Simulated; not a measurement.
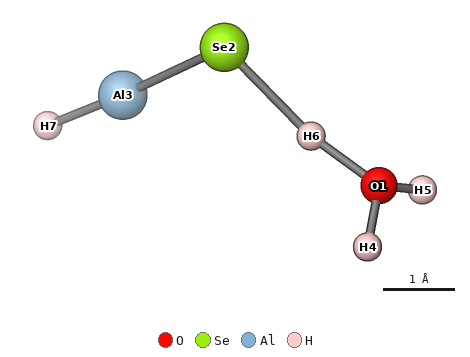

The input geometry (ball-and-stick view, seen at a tilt; atoms are numbered from 1 in the order of the input). Sticks mark near contacts. Bond lengths as drawn: Al–H 1.56 Å, Al–Se 2.18 Å, H–O 0.97 to 1.21 Å and H–Se 1.77 Å.

**AlH₄SeO (charge +1): single-point calculation**

- system: AlH₄SeO, charge +1
- method: RKS wB97M-V/def2-TZVPP

The geometry comes from this level: PBE0-D4/def2-TZVP.

Input file:
```yaml
crystal:
  periodic: [false, false, false]
  atoms:
    - {symbol: O, position_ang: [-0.531287, -0.503691, -2.289032]}
    - {symbol: Se, position_ang: [-0.342173, -0.881416, 0.636074]}
    - {symbol: Al, position_ang: [0.726059, 0.822098, 1.475491]}
    - {symbol: H, position_ang: [-1.107856, 0.188808, -2.641199]}
    - {symbol: H, position_ang: [0.266884, -0.590279, -2.828878]}
    - {symbol: H, position_ang: [-0.371827, -0.511561, -1.091590]}
    - {symbol: H, position_ang: [1.483325, 2.013675, 2.136191]}
basis:
  gaussian: {orbitals: def2-TZVPP}
total_charge: 1
hamiltonian: {xc: {name: wB97M-V}}
```

Run on 2 threads of Intel Xeon, 31 GiB of memory available, shared host.

Launch command:
```bash
dft run in.yaml --threads 2 --pin off --events-out ev --progress --plain --max-ram 4352MiB
```

The program's output:
```
Functional definition: wB97M-V
  name "wB97M-V"
  cite "Mardirossian & Head-Gordon, J. Chem. Phys. 144, 214110 (2016) doi:10.1063/1.4952647"
  cite "Becke, J. Chem. Phys. 107, 8554 (1997) doi:10.1063/1.475007"
  cite "Vydrov & Van Voorhis, J. Chem. Phys. 133, 244103 (2010) doi:10.1063/1.3521275"
  # Of w^i u^j: cxij and so on, Table III.
  parameter omega = 0.3/bohr
  parameter cx = 0.15
  parameter cx01 = 1.007
  parameter cx10 = 0.259
  parameter css00 = 0.443
  parameter css04 = -1.437
  parameter css10 = -4.535
  parameter css20 = -3.390
  parameter css43 = 4.278
  parameter cos00 = 1.000
  parameter cos10 = 1.358
  parameter cos20 = 2.924
  parameter cos21 = -8.812
  parameter cos60 = -1.390
  parameter cos61 = 9.142
  parameter b = 6.0
  parameter c = 0.01
  gx(w, u) = 1 - cx + cx01*u + cx10*w
  gss(w, u) = css00 + css04*u^4 + css10*w + css20*w^2 + css43*w^4*u^3
  gos(w, u) = cos00 + cos10*w + (cos20 + cos21*u)*w^2 + (cos60 + cos61*u)*w^6
  exchange = spin_sum(e_x_unif_sr(omega)*gx(b97_w, b97_u_x)) + cx*exact_x_sr(omega) + exact_x_lr(omega)
  correlation = spin_sum(e_c_pw_mod_same_spin*gss(b97_w, b97_u_same))
      + integral(e_c_pw_mod_opposite_spin*gos(b97_w_opposite, b97_u_opposite)) + vv10(b, c)
1054 factors; their error is unknown
233 factors; integrals over basis functions are off by at most 2.5e-5 eV
mean field evaluation 1: about -74039.7329 eV, gradient 6.8e1 eV
mean field evaluation 2: about -74038.9616 eV, gradient 7.4e1 eV
mean field evaluation 4: about -74047.8614 eV, gradient 1.1e0 eV
mean field evaluation 8: about -74047.8667 eV, gradient 3.0e-2 eV
mean field evaluation 16: about -74048.1087 eV, gradient 6.9e-5 eV
mean field -74048.10866492 eV, -2721.2178018251 hartree, gradient 6.9e-5 eV, S^2 0.000000; 0 other end points of the search recorded, 0 dependent functions left out
reference -74048.10871399 eV, -2721.2178036284 hartree; 29, 29 occupied and 148, 148 virtual orbitals, 1054 factors
Total energy: -74048.10871399 eV, -2721.2178036284 hartree
```

Summary:

```json
{"quantity": "outcome", "value": "converged"}
{"quantity": "total energy", "value": "−74048.1087 eV"}
{"quantity": "SCF solution under orbital rotations", "value": "stable"}
{"quantity": "wall time", "value": "6 s (CPU time 11 s)"}
{"quantity": "peak memory", "value": "0.5 GiB"}
```
